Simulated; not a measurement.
# How the atoms sit in Li₂Al

Li₂Al, orthorhombic, space group Cmcm (No. 63), with a = 4.575 Å, b = 9.541 Å and c = 4.440 Å. This is the relaxed structure, by PBEsol.

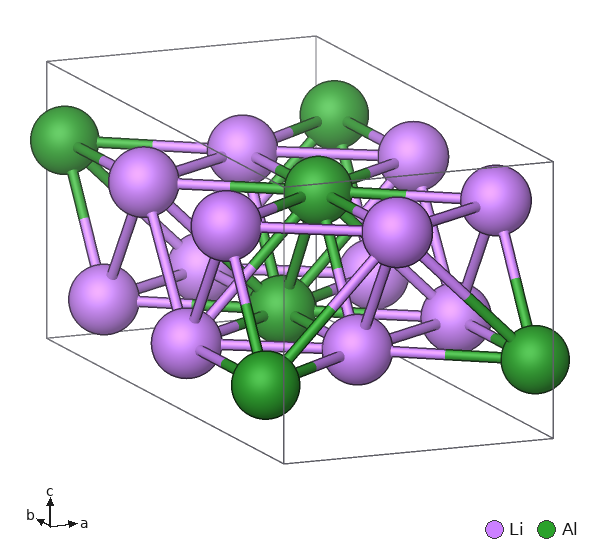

An atom on a face belongs half to this cell, one on an edge a quarter and one at a corner an eighth, since the neighbouring cells share it. That gives:

| element | place | drawn | share of each | atoms |
| --- | --- | --- | --- | --- |
| Li | on a face | 8 | 1/2 | 4 |
| Li | inside | 4 | 1 | 4 |
| Al | on a face | 4 | 1/2 | 2 |
| Al | inside | 2 | 1 | 2 |

So the cell holds 8 Li and 4 Al, which is four formula units of Li₂Al.

Its volume is 193.80 Å³ and the atoms in it weigh 163.45 u, so the density is 163.45 × 1.6605 / 193.80 = 1.40 g/cm³.

The structure is taken as given: this run doesn't tell whether it is the form that the compound takes at room conditions.

Measured cost: 9.5 s on 4 threads of Arm Neoverse V2, shared host (cell relaxation, PBEsol, Li2Al, 6 atoms, k-mesh 9×9×9, cutoff 420 eV).
